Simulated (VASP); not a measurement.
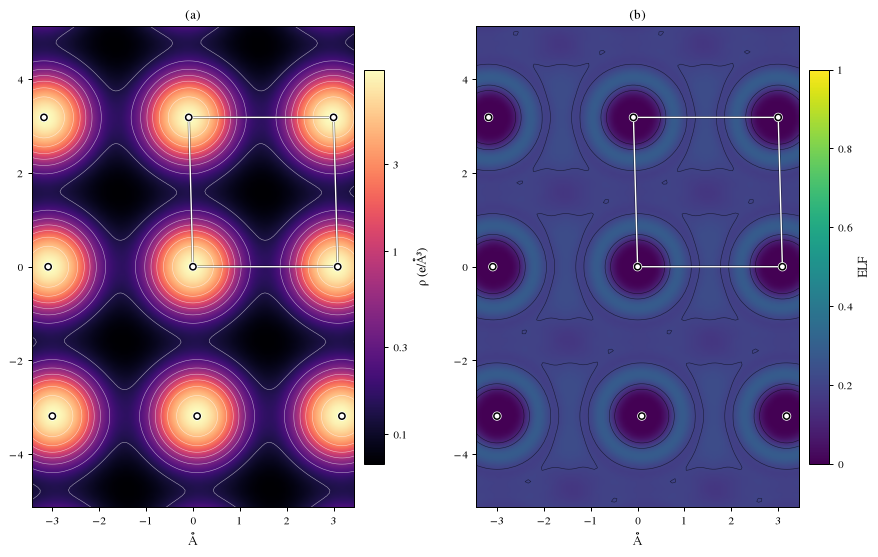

*Cd. (a) valence pseudo-density; (b) electron localisation function on the (110) plane of the conventional cell. Circles mark the nuclei in the plane (Cd).*

Space group P-1; a structure from a database of computed crystals, not necessarily the ambient phase; changed on purpose from its base cell (cell strained at random at fixed volume).

These are results of VASP Kohn-Sham DFT of a periodic cell, r2SCANh, VASP PAW PBE potentials, recommended (VASP), not measurements.

Core electrons are frozen (PAW), and the valence fields are smoothed inside the atomic spheres.

```
CELL_PARAMETERS angstrom
1.57752 -0.94691 -2.43444
-1.61045 -0.91632 -2.46765
-0.04295 1.87496 -2.45549
ATOMIC_POSITIONS crystal
Cd 0.00000 0.00000 0.00000
```

### Interpret the plot.

The section cuts through Cd sites.
Cd–Cd (3.19 Å): ρ at the midpoint is about 0.14 e/Å³; the ELF is about 0.20 at the midpoint (no shared electron pair shows on this line).
Between the atoms the lowest density in this plane is 0.07 e/Å³.

Time and hardware: the VASP run behind this took 13 min on one MPI rank of AMD EPYC 9R45 (Zen 5). Launch command: `mpirun -np 1 vasp_std > vasp.out`. The host was shared, so the time is rough.
